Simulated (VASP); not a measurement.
# SrIr₂: projected density of states

SrIr₂, cubic, space group Fd3̄m (No. 227); a = 7.709 Å. An r²SCAN calculation by VASP (9 × 9 × 9 k-points). Projections count the spheres around the atoms, so they don't add up to the total; percentages are shares of the projected part. Zero is the Fermi level.

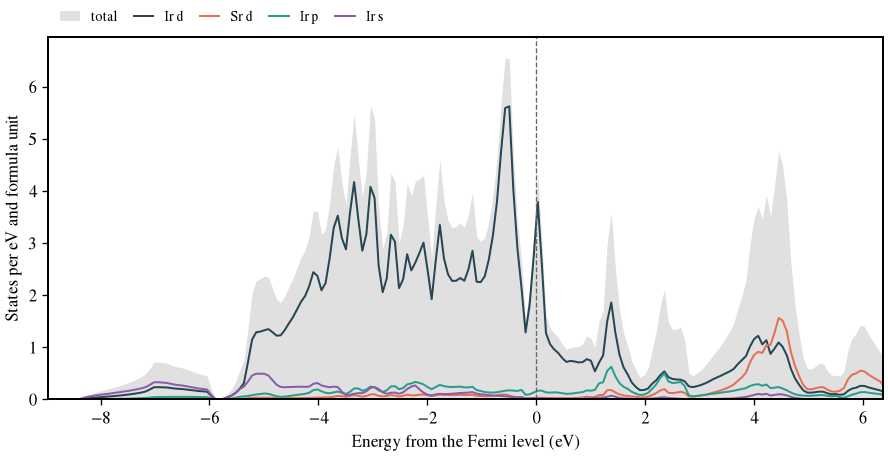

At the Fermi level lie 3.8 states per eV and formula unit, nearly all Ir d (93 %). That is read off the smoothed curve; the run's unsmoothed value, 5.3, hangs more on the mesh. The highest peak of filled states in the plot, at about −0.6 eV, is almost purely Ir d (93 %).

Spin–orbit coupling is left out; with Ir it would split and shift some states.

Cost of the run (VASP, SCF and DOS, r2SCAN, SrIr2, 6 atoms, k-mesh 9×9×9, cutoff 400 eV): 2.1 min of wall time on 4 MPI ranks of Intel Xeon Platinum 8259CL at 2.50GHz (Skylake/Cascade Lake), shared host.
